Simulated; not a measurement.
**GaN (F-43m): H_N, q = −1**

How does the lattice of GaN (F-43m) respond to H_N at charge −1, and which states lie at the filling edge? The model is a cell of 54 host atoms with 1 N taken out and 1 H put in.

Main program and level: unnamed code; plane-wave PAW DFT, r2SCAN; relaxation and single points of a defect supercell at fixed charge in a uniform background.

## Step 1: The starting structure

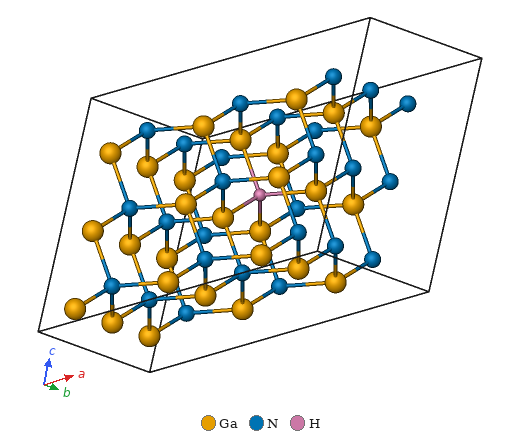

Start, viewed slightly off an axis; gallium orange, nitrogen blue, hydrogen pink.

The cell holds 54 atoms: 27 Ga, 26 N and 1 H. Its edges and angles: a = 9.542 Å, b = 9.542 Å, c = 9.542 Å, α = 60.0°, β = 60.0°, γ = 60.0°. It derives from GaN (space group F-43m). Nearest the centre at fractional (0.417, 0.417, 0.417): H28 at 0.00 Å, Ga29 at 1.95 Å, Ga45 at 1.95 Å, Ga33 at 1.95 Å, Ga27 at 1.95 Å, N46 at 3.18 Å, N34 at 3.18 Å, N16 at 3.18 Å. The cell carries charge −1.

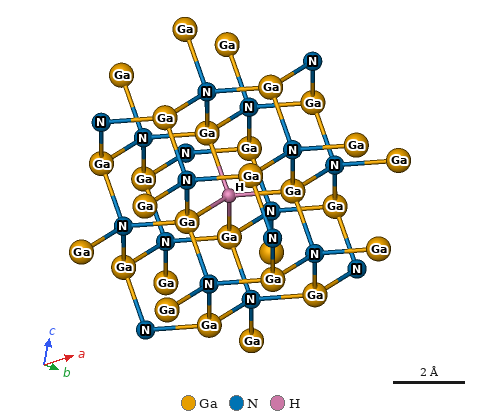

The atoms within 5 Å of the centre.

Coordinates:

```xyz
54
Lattice="0.0000 6.7473 6.7473 6.7473 0.0000 6.7473 6.7473 6.7473 0.0000" Properties=species:S:1:pos:R:3 pbc="T T T"
Ga    0.0000    0.0000    0.0000
N     1.1245    1.1245    1.1245
Ga    2.2491    2.2491    0.0000
N     3.3736    3.3736    1.1245
Ga    4.4982    4.4982    0.0000
N     5.6227    5.6227    1.1245
Ga    2.2491    0.0000    2.2491
N     3.3736    1.1245    3.3736
Ga    4.4982    2.2491    2.2491
N     5.6227    3.3736    3.3736
Ga    6.7473    4.4982    2.2491
N     7.8718    5.6227    3.3736
Ga    4.4982    0.0000    4.4982
N     5.6227    1.1245    5.6227
Ga    6.7473    2.2491    4.4982
N     7.8718    3.3736    5.6227
Ga    8.9964    4.4982    4.4982
N    10.1209    5.6227    5.6227
Ga    0.0000    2.2491    2.2491
N     1.1245    3.3736    3.3736
Ga    2.2491    4.4982    2.2491
N     3.3736    5.6227    3.3736
Ga    4.4982    6.7473    2.2491
N     5.6227    7.8718    3.3736
Ga    2.2491    2.2491    4.4982
N     3.3736    3.3736    5.6227
Ga    4.4982    4.4982    4.4982
H     5.6227    5.6227    5.6227
Ga    6.7473    6.7473    4.4982
N     7.8718    7.8718    5.6227
Ga    4.4982    2.2491    6.7473
N     5.6227    3.3736    7.8718
Ga    6.7473    4.4982    6.7473
N     7.8718    5.6227    7.8718
Ga    8.9964    6.7473    6.7473
N    10.1209    7.8718    7.8718
Ga    0.0000    4.4982    4.4982
N     1.1245    5.6227    5.6227
Ga    2.2491    6.7473    4.4982
N     3.3736    7.8718    5.6227
Ga    4.4982    8.9964    4.4982
N     5.6227   10.1209    5.6227
Ga    2.2491    4.4982    6.7473
N     3.3736    5.6227    7.8718
Ga    4.4982    6.7473    6.7473
N     5.6227    7.8718    7.8718
Ga    6.7473    8.9964    6.7473
N     7.8718   10.1209    7.8718
Ga    4.4982    4.4982    8.9964
N     5.6227    5.6227   10.1209
Ga    6.7473    6.7473    8.9964
N     7.8718    7.8718   10.1209
Ga    8.9964    8.9964    8.9964
N    10.1209   10.1209   10.1209
```

Screening for the image-charge correction: ε∞ = 6.00, ε0 = 10.56, computed on the host (DFPT, PBEsol, on the r2SCAN cell), and a cell off the functional's own equilibrium shifts the ionic part.

The cell's shortest repeat is 9.5 Å.

The total moment is held at 1 μB.

## Step 2: Relaxing the atoms, r2SCAN

Random displacements of about 0.05 Å break the site symmetry at the start, so that the relaxation can reach a distorted minimum if there is one. Forces are taken on a 2×2×2 shifted mesh. The cell holds 1 electron more than the neutral one, with a uniform background that keeps it neutral on the whole. The electron count is odd, so at least one spin is unpaired; this run locks the moment at 1 μB.

Input file qm1_M1.relax/input.yaml:

```yaml
crystal:
  lattice:
    - [0.0, 2.24909694, 2.24909694]
    - [2.24909694, 0.0, 2.24909694]
    - [2.24909694, 2.24909694, 0.0]
  atoms:
    - { symbol: Ga, position: [0.0, 0.0, 0.0] }
    - { symbol: "N", position: [0.25, 0.25, 0.25] }
  supercell: [3, 3, 3]
  defects: [{ substitution: { at: 27, symbol: H } }]
total_charge: -1
basis:
  ecutwfc: 500
  xc_grid: 2
hamiltonian:
  xc: r2scan
  pseudopotentials: { kind: paw, paw: { folder: soft_1 } }
kpoints:
  mp_grid: { grid: [2, 2, 2], shift: [0.5, 0.5, 0.5] }
magnetization:
  spin_polarized: true
  initial_magnetization: 1
  spin_locking: { lock_magnetization: hard }
scf:
  occupations: { method: fixed }
  max_iter: 80
output:
  forces: true
  charged_corrections: { epsilon: 6.0, static_epsilon: 10.56 }
relax:
  f_tol: 0.02
  max_steps: 80
  random_displacement: { amplitude: 0.05, seed: 7823 }
checkpoint:
  write: "../qm1_M1.relax.run"
  compress: false
  write_wavefunctions: true
  write_every: 100000
```

Run with:

```sh
$ dft run input.yaml --threads 4 --pin off --max-ram 15073MiB --backend cpu --events-out ev --progress --plain --runs-dir out
```

Numbers of over 12 decimals in the logs are rounded to 6 here.

What it wrote:

```text
[... repeated set-up lines and file paths are left out, and long positions are rounded to six places ...]
Warning: This run holds its total moment fixed (magnetization.spin_locking.lock_magnetization: hard) and mixes its density by anderson or broyden (scf.mixing.algorithm, typed or taken by auto). [...]
Engine: dft, aarch64-unknown-linux-gnu
Pseudopotentials: kind: paw
Pseudopotential: Ga, paw, valence charge 13, recommended cutoff 500 eV (meta_gga), soft_1/Ga.paw
Pseudopotential: N, paw, valence charge 5, recommended cutoff 500 eV (meta_gga), soft_1/N.paw
Pseudopotential: H, paw, valence charge 1, recommended cutoff 500 eV (meta_gga), soft_1/H.paw
Functional definition: r2SCAN
  parameter k0 = 0.174
  parameter k1 = 0.065
  parameter a1 = 4.9479
  exchange = r2scan_x(k0 = k0, k1 = k1, a1 = a1)
  correlation = r2scan_c
Crystal: 54 atoms, lattice volume = 614.353 Å³
Basis set: ecut = 500 eV, 15593 PW (Γ), exchange–correlation on 144×144×144 points (8 copies of the dense FFT grid, shifted against one another)
Bands: 296, of which v1, the nominal top of the filled ones, is band 242 counted from 1 (241 counted from 0)
Symmetry: 1 space group operations
k-points: 4 of 8 (time reversal used)
Non-local potential: Ga, projectors of the file, l = 0: 2, l = 1: 2, l = 2: 3, l = 3: 1
Non-local potential: N, projectors of the file, l = 0: 2, l = 1: 2, l = 2: 1
Non-local potential: H, projectors of the file, l = 0: 2, l = 1: 1
PAW form: soft (Blöchl's): semilocal exchange-correlation on the pseudo side does not see the compensation charge
PAW frozen core: Ga, regenerated for the run's functional (the file was generated under x = pbe(κ = 0.804, μ = 0.219515), c = pbe(β = 0.066725))
PAW frozen core: N, regenerated for the run's functional (the file was generated under x = pbe(κ = 0.804, μ = 0.219515), c = pbe(β = 0.066725))
PAW one-centre angular grid: Ga, 590 points (default); XC on 160 Gauss nodes
PAW one-centre angular grid: N, 302 points (default); XC on 160 Gauss nodes
PAW one-centre angular grid: H, 302 points (default); XC on 160 Gauss nodes
Initial density: superposition of atomic densities (chi_scale 0.1, normalization cell, long waves kept (reshape's long-wave potential 0.24 eV rms))
Starting moments: Σ|m| = 1 μB on 54 of 54 sites
Initial wavefunctions: pseudopotential atomic-orbital guess
Functional: x = r2scan, c = r2scan; τ floored in thin density (d = 2e-4 eV/Å³)
SCF iter   1: F=—  HF=-112384.567425 eV  |F-HF|=—  |Δ(HF+E_count)|=         —  Δρ=5.41e-2 (↑5.22e-2 ↓5.41e-2)  dr2=6.00e1  dr2_τ=1.83e0  dr2_m=5.66e-2  M=1.000 μB ∫|m|=1.053 μB  β_m=1.20  ethr=3.10e-3  ⟨swp⟩=4.0  Hψ=6250  notcnv=0  defer=396
preconditioner: auto → Resta (q_TF=auto, 2.621 Å⁻¹)  ε∞=4.5  [insulator: Δε(μ)=0.003 eV  Ē_g=17.636 eV  n_scr=168 (ndim 8)  ℏωp=32.9 eV  f_vac=0.000  ε∞_Penn≈4.5]
spin=Collinear: Resta preconditioning applied to the charge; magnetization (m = ρ↑ − ρ↓) channel mixes plain (no charge-response kernel on spin).
SCF iter   2: F=—  HF=-112375.698301 eV  |F-HF|=—  |Δ(HF+E_count)|=    8.87e0  Δρ=3.42e-2 (↑3.42e-2 ↓3.38e-2)  dr2=2.18e1  dr2_τ=8.79e-2  dr2_m=5.34e-3  M=1.000 μB ∫|m|=1.296 μB  β_m=1.20  ethr=3.10e-3  ⟨swp⟩=2.0  Hψ=4168  notcnv=0  defer=410  κ⁻¹=1.0e0(r=1)
SCF iter   3: F=—  HF=-112374.260561 eV  |F-HF|=—  |Δ(HF+E_count)|=    1.44e0  Δρ=1.64e-2 (↑1.59e-2 ↓1.64e-2)  dr2=3.74e0  dr2_τ=2.04e-2  dr2_m=2.00e-3  M=1.000 μB ∫|m|=1.536 μB  β_m=1.20  ethr=3.10e-3  ⟨swp⟩=2.0  Hψ=3909  notcnv=0  defer=410  κ⁻¹=8.1e-2(r=2)
SCF iter   4: F=—  HF=-112374.337245 eV  |F-HF|=—  |Δ(HF+E_count)|=   7.67e-2  Δρ=8.92e-3 (↑8.92e-3 ↓8.77e-3)  dr2=1.09e0  dr2_τ=1.03e-2  dr2_m=6.30e-4  M=1.000 μB ∫|m|=1.520 μB  β_m=1.20  ethr=7.75e-4  ⟨swp⟩=2.0  Hψ=2633  notcnv=0  defer=419  κ⁻¹=1.2e-2(r=3)
SCF iter   5: F=—  HF=-112374.309246 eV  |F-HF|=—  |Δ(HF+E_count)|=   2.80e-2  Δρ=2.12e-3 (↑2.12e-3 ↓1.81e-3)  dr2=8.08e-2  dr2_τ=4.64e-4  dr2_m=9.11e-4  M=1.000 μB ∫|m|=1.375 μB  β_m=1.20  ethr=2.26e-4  ⟨swp⟩=2.0  Hψ=3245  notcnv=0  defer=419  κ⁻¹=3.6e-4(r=4)
SCF iter   6: F=—  HF=-112374.334327 eV  |F-HF|=—  |Δ(HF+E_count)|=   2.51e-2  Δρ=1.40e-3 (↑1.28e-3 ↓1.40e-3)  dr2=3.54e-2  dr2_τ=1.74e-4  dr2_m=4.31e-4  M=1.000 μB ∫|m|=1.314 μB  β_m=1.20  ethr=1.67e-5  ⟨swp⟩=3.0  Hψ=2644  notcnv=0  defer=420  κ⁻¹=3.2e-4(r=5)
SCF iter   7: F=—  HF=-112374.350182 eV  |F-HF|=—  |Δ(HF+E_count)|=   1.59e-2  Δρ=5.83e-4 (↑5.83e-4 ↓5.40e-4)  dr2=5.83e-3  dr2_τ=2.53e-5  dr2_m=9.78e-5  M=1.000 μB ∫|m|=1.226 μB  β_m=1.20  ethr=7.33e-6  ⟨swp⟩=3.0  Hψ=3901  notcnv=0  defer=420  κ⁻¹=5.4e-5(r=6)
SCF iter   8: F=—  HF=-112374.351301 eV  |F-HF|=—  |Δ(HF+E_count)|=   1.12e-3  Δρ=3.59e-4 (↑3.29e-4 ↓3.59e-4)  dr2=1.71e-3  dr2_τ=7.41e-6  dr2_m=2.22e-5  M=1.000 μB ∫|m|=1.210 μB  β_m=1.20  ethr=1.21e-6  ⟨swp⟩=2.0  Hψ=3155  notcnv=0  defer=420  κ⁻¹=1.7e-5(r=7)
SCF iter   9: F=—  HF=-112374.351686 eV  |F-HF|=—  |Δ(HF+E_count)|=   3.85e-4  Δρ=1.45e-4 (↑1.45e-4 ↓1.33e-4)  dr2=4.52e-4  dr2_τ=2.19e-6  dr2_m=1.74e-5  M=1.000 μB ∫|m|=1.224 μB  β_m=1.20  ethr=3.55e-7  ⟨swp⟩=2.0  Hψ=2945  notcnv=0  defer=420  κ⁻¹=9.3e-6(r=8)
SCF iter  10: F=—  HF=-112374.351868 eV  |F-HF|=—  |Δ(HF+E_count)|=   1.82e-4  Δρ=1.15e-4 (↑1.15e-4 ↓7.99e-5)  dr2=2.27e-4  dr2_τ=8.53e-7  dr2_m=1.15e-5  M=1.000 μB ∫|m|=1.246 μB  β_m=1.20  ethr=9.37e-8  ⟨swp⟩=2.8  Hψ=3961  notcnv=0  defer=420  κ⁻¹=1.8e-6(r=8)
SCF iter  11: F=—  HF=-112374.351959 eV  |F-HF|=—  |Δ(HF+E_count)|=   9.11e-5  Δρ=1.00e-4 (↑1.00e-4 ↓6.60e-5)  dr2=1.86e-4  dr2_τ=5.47e-7  dr2_m=7.17e-6  M=1.000 μB ∫|m|=1.261 μB  β_m=1.20  ethr=4.69e-8  ⟨swp⟩=3.0  Hψ=4267  notcnv=0  defer=420  κ⁻¹=4.0e-6(r=8)
SCF iter  12: F=—  HF=-112374.351994 eV  |F-HF|=—  |Δ(HF+E_count)|=   3.51e-5  Δρ=8.58e-5 (↑8.58e-5 ↓6.80e-5)  dr2=1.23e-4  dr2_τ=3.49e-7  dr2_m=2.47e-6  M=1.000 μB ∫|m|=1.279 μB  β_m=1.20  ethr=3.85e-8  ⟨swp⟩=3.0  Hψ=4520  notcnv=0  defer=420  κ⁻¹=3.1e-6(r=8)
SCF iter  13: F=—  HF=-112374.352001 eV  |F-HF|=—  |Δ(HF+E_count)|=   6.67e-6  Δρ=4.59e-5 (↑4.59e-5 ↓4.58e-5)  dr2=2.46e-5  dr2_τ=1.18e-7  dr2_m=9.35e-7  M=1.000 μB ∫|m|=1.302 μB  β_m=1.20  ethr=2.55e-8  ⟨swp⟩=3.0  Hψ=4561  notcnv=0  defer=420  κ⁻¹=4.0e-5(r=8)
SCF iter  14: F=—  HF=-112374.352013 eV  |F-HF|=—  |Δ(HF+E_count)|=   1.15e-5  Δρ=1.96e-5 (↑1.96e-5 ↓1.59e-5)  dr2=4.51e-6  dr2_τ=2.99e-8  dr2_m=4.02e-7  M=1.000 μB ∫|m|=1.295 μB  β_m=1.20  ethr=2.07e-9  ⟨swp⟩=4.0  Hψ=6908  notcnv=0  κ⁻¹=5.8e-5(r=8)
[...]
SCF iter   4: F=—  HF=-112376.800847 eV  |F-HF|=—  |Δ(HF+E_count)|=   7.71e-5  Δρ=6.00e-5 (↑5.99e-5 ↓6.00e-5)  dr2=7.20e-5  dr2_τ=4.14e-7  dr2_m=7.37e-7  M=1.000 μB ∫|m|=1.144 μB  β_m=1.20  ethr=1.28e-7  ⟨swp⟩=2.0  Hψ=3746  notcnv=0  defer=406  κ⁻¹=8.1e-3(r=3)
SCF iter   5: F=—  HF=-112376.800864 eV  |F-HF|=—  |Δ(HF+E_count)|=   1.71e-5  Δρ=3.26e-5 (↑3.26e-5 ↓3.05e-5)  dr2=2.25e-5  dr2_τ=7.93e-8  dr2_m=1.98e-7  M=1.000 μB ∫|m|=1.145 μB  β_m=1.20  ethr=1.49e-8  ⟨swp⟩=2.0  Hψ=3314  notcnv=0  defer=394  κ⁻¹=2.5e-3(r=4)
SCF iter   6: F=—  HF=-112376.800874 eV  |F-HF|=—  |Δ(HF+E_count)|=   9.67e-6  Δρ=2.07e-5 (↑1.94e-5 ↓2.07e-5)  dr2=8.37e-6  dr2_τ=2.91e-8  dr2_m=8.09e-8  M=1.000 μB ∫|m|=1.145 μB  β_m=1.20  ethr=4.67e-9  ⟨swp⟩=2.0  Hψ=2647  notcnv=0  defer=394  κ⁻¹=6.5e-4(r=5)
SCF iter   7: F=—  HF=-112376.800875 eV  |F-HF|=—  |Δ(HF+E_count)|=   1.69e-6  Δρ=7.79e-6 (↑7.79e-6 ↓6.16e-6)  dr2=9.56e-7  dr2_τ=3.79e-9  dr2_m=2.19e-8  M=1.000 μB ∫|m|=1.145 μB  β_m=1.20  ethr=1.73e-9  ⟨swp⟩=2.0  Hψ=3743  notcnv=0  defer=394  κ⁻¹=1.4e-4(r=6)
SCF iter   8: F=—  HF=-112376.800875 eV  |F-HF|=—  |Δ(HF+E_count)|=   1.18e-7  Δρ=3.48e-6 (↑3.38e-6 ↓3.48e-6)  dr2=2.74e-7  dr2_τ=1.05e-9  dr2_m=1.61e-9  M=1.000 μB ∫|m|=1.145 μB  β_m=1.20  ethr=1.98e-10  ⟨swp⟩=2.0  Hψ=3308  notcnv=0  defer=394  κ⁻¹=3.8e-5(r=7)
SCF iter   9: F=—  HF=-112376.800876 eV  |F-HF|=—  |Δ(HF+E_count)|=   3.67e-7  Δρ=1.84e-6 (↑1.82e-6 ↓1.84e-6)  dr2=7.23e-8  dr2_τ=2.89e-10  dr2_m=6.74e-10  M=1.000 μB ∫|m|=1.145 μB  β_m=1.20  ethr=2.07e-11  ⟨swp⟩=4.0  Hψ=6276  notcnv=0  κ⁻¹=4.5e-6(r=8)
SCF iter  10: F=-112376.800876 eV  HF=-112376.800876 eV  |F-HF|=9.56e-9  |Δ(HF+E_count)|=   1.27e-7  Δρ=8.44e-7 (↑8.28e-7 ↓8.44e-7)  dr2=1.55e-8  dr2_τ=7.46e-11  dr2_m=1.45e-10  M=1.000 μB ∫|m|=1.145 μB  ethr=1.50e-11  ⟨swp⟩=3.8  Hψ=6187  notcnv=0
SCF 13 converged in 10 iterations: F = -112376.800876 eV  dr2 = 1.55e-8
relax step  13: F+E_penalty+E_count = -112376.80087582 eV  Δ(F+E_penalty+E_count) = -5.280e-4 eV  max|allowed force component| = 9.402e-3 eV/Å  Δτ_max = 0.0105 Å  (10 SCF iters, accepted)
NSCF: frozen V_eff on 4 k-points
the band table was solved once a step of the walk had ended and its energy, with any forces and stress, was formed, with the checks that follow a solve (9253 applications of the Hamiltonian). They found nothing against the state; [...]
iter 1 solved again at ethr=3.21e-12 eV; its pass at ethr=3.10e-3 eV (dr2=1.55e-8 eV) is discarded
SCF iter   1: F=—  HF=-112376.800876 eV  |F-HF|=—  |Δ(HF+E_count)|=         —  Δρ=8.44e-7 (↑8.28e-7 ↓8.44e-7)  dr2=1.55e-8  dr2_τ=7.46e-11  dr2_m=1.45e-10  M=1.000 μB ∫|m|=1.145 μB  β_m=1.20  ethr=3.21e-12  ⟨swp⟩=2.1  Hψ=8525  notcnv=0
SCF iter   2: F=-112376.800876 eV  HF=-112376.800876 eV  |F-HF|=5.72e-9  |Δ(HF+E_count)|=   5.70e-9  Δρ=6.30e-7 (↑6.19e-7 ↓6.30e-7)  dr2=9.41e-9  dr2_τ=3.37e-11  dr2_m=4.68e-12  M=1.000 μB ∫|m|=1.145 μB  ethr=3.21e-12  ⟨swp⟩=2.0  Hψ=4332  notcnv=0
SCF 14 converged in 2 iterations: F = -112376.800876 eV  dr2 = 9.41e-9
NSCF: frozen V_eff on 4 k-points
the band table was solved once a step of the walk had ended and its energy, with any forces and stress, was formed, with the checks that follow a solve (7043 applications of the Hamiltonian). They found nothing against the state; [...]
SCF converged after 2 iterations
Stability not checked: this state was not tested for a lower state beside it, because the mixer in use, unlike msr1, does not test its closes by its own steps (another_mixer; see scf.mixing.algorithm and scf.lower_state_search)
Magnetization: 1.0000 μB (242.0000 up, 241.0000 down)
Absolute magnetization: 1.1382 μB (∫|ρ↑−ρ↓|, with the PAW one-centre terms)
Spin contamination: 0.0080 ħ² per cell (⟨S²⟩ above its minimum at these occupations)
Per-site moments (μB) at R_I (Å): [(0.000260237, 0.803051), (0.00229239, 0.801782), (0.00511342, 0.798521), [... 51 left out ...]
Free energy (F): -112376.800876 eV
Harris-Foulkes:  -112376.800876 eV  (|F-HF|=5.72e-9)
Internal energy: -112376.800876 eV  (E = F + TS)
E sigma→0 (E₀):  -112376.800876 eV
Fermi energy:    12.055057 (↑ 12.055057, ↓ 10.512227) eV
--- Per-component energies (eV) ---
  E_band       = -460.106132
  E_kinetic    = 6394.088397
  E_local      = -38165.073058  (includes V_loc(G=0)·N_el)
  E_nonlocal   = -1471.735717
  E_hartree    = 24235.844295
  E_xc         = -3090.037988
  E_vxc        = -3727.421503  (∫ρ·V_xc dr)
  E_paw        = -57677.260804  (= ΣΔE_a)
  E_vpaw       = -12165.071626  (= ΣTr[D̂ρ^β])
  E_aug_tail   = 0.000451  (compensation charges beyond the density's cutoff)
  E_vtau       = 203.417598  (kinetic-family band-sum trace: ∫τ·v_τ [+ j·A + Jᵃ·Aᵃ] dr)
  E_ewald      = -42584.225002
  E_core_change = -18.401449  (= ΣΔE_core)
  E_smearing   = -0.000000  (= −TS)
  E_closure    = 0.000000  (closes the sum)
  E_deformation_potential = -17.958887  (in the stress; not in F)
  Σ components = -112376.800876   (vs F -112376.800876, Δ=0.00e0)
--- Forces (eV/Å), atoms counted from 1 ---
  atom   1  Ga     0.00092296    -0.00263252    -0.00076552
  atom   2  N     -0.00304973    -0.00044097     0.00005082
  [... 9 atoms left out ...]
  atom  12  N      0.00083354    -0.00267681    -0.00183113
  [... 3 atoms left out ...]
  atom  16  N     -0.00299730     0.00045019    -0.00045361
  [... 10 atoms left out ...]
  atom  27  Ga    -0.00708653     0.00043021    -0.00425836
  atom  28  H      0.00070238     0.00252422     0.00732646
  atom  29  Ga     0.00639359    -0.00189259    -0.00574638
  atom  30  N     -0.00224157     0.00167675    -0.00274313
  [... 2 atoms left out ...]
  atom  33  Ga    -0.00374618     0.00305616     0.00048782
  atom  34  N      0.00939430     0.00002941     0.00256514
  [... 10 atoms left out ...]
  atom  45  Ga    -0.00157544    -0.00859186     0.00047416
  atom  46  N     -0.00141849     0.00830958     0.00126940
  [... 8 atoms left out ...]
  max |Σ_I F_I| component: 5.44e-3 eV/Å
--- Charged-cell corrections in eV (Makov–Payne, q = -1.000 e, ε = 10.560) ---
  F (periodic)     = -112376.800876  (uncorrected; the corrections below are reported, never added to it)
  E_corr1          = +0.231646  (monopole, q²α_M/2εL)
  F Makov-Payne    = -112376.569230  (F + E_corr1; no measured alignment; for a localised charge, not one spread in a band: unchecked)
  no potential alignment in this run, which stands beside a crystal: run the host's input off dft write-host-input, and read the two finished runs by dft place-levels (neither reads a slab, a wire or a sheet, whose cell leaves a vacuum)
--- Band table (eV; the first three rows and the last of 8) ---
  k-point 0 ↑: bands = ["-7.3592", "-6.8981", "-6.7250", "-6.7060", [... 288 left out ...] "19.0922", "19.1645", "19.2243", "19.5533"]
  k-point 1 ↑: bands = ["-7.1796", "-7.0184", "-6.8880", "-6.7935", [... 288 left out ...] "18.8386", "18.8846", "19.0098", "19.1749"]
  [... further k-points left out ...]
--- Relaxed structure (13 steps of the walk, 12 accepted, 0 SCFs on fresh bases) ---
  F+E_penalty+E_count = -112376.80087582 eV   max|allowed force component| = 9.402e-3 eV/Å
  atoms:
    - { symbol: Ga, position: [-0.002170, -0.001619, 0.002516] }
    - { symbol: N, position: [0.082027, 0.082721, 0.084231] }
    [... 9 atoms left out ...]
    - { symbol: N, position: [0.075621, 0.416905, 0.751990] }
    [... 3 atoms left out ...]
    - { symbol: N, position: [0.079296, 0.751656, 0.417790] }
    [... 10 atoms left out ...]
    - { symbol: Ga, position: [0.339510, 0.327549, 0.358231] }
    - { symbol: H, position: [0.509213, 0.507781, 0.324014] }
    - { symbol: Ga, position: [0.326755, 0.341159, 0.640796] }
    - { symbol: N, position: [0.413148, 0.413973, 0.745181] }
    [... 2 atoms left out ...]
    - { symbol: Ga, position: [0.330940, 0.672857, 0.338390] }
    - { symbol: N, position: [0.414629, 0.757115, 0.420358] }
    [... 10 atoms left out ...]
    - { symbol: Ga, position: [0.674383, 0.331972, 0.323668] }
    - { symbol: N, position: [0.754477, 0.412087, 0.417609] }
    [... 8 atoms left out ...]
```

The job ended after 27 min (4 threads of Arm Neoverse V1, shared host; peak memory 6.1 GiB).

(Part 1 of 2 ends here.)

[Logs are printed without paths, hosts, clocks, repeated set-up lines and the standing remarks that a program may print on its own settings, such as how far it seeks lower states.]

[Hosts, paths, dates, database ids (printed as entryN), source tags and the programs' standing remarks are cut or masked in the printed files.]

[A defect's name tells the site on which it was built; relaxed atoms can leave that site.]

[For some hosts the program warned that the k-mesh of the response run may be too coarse for force constants and the static dielectric constant; such warnings are not shown here.]
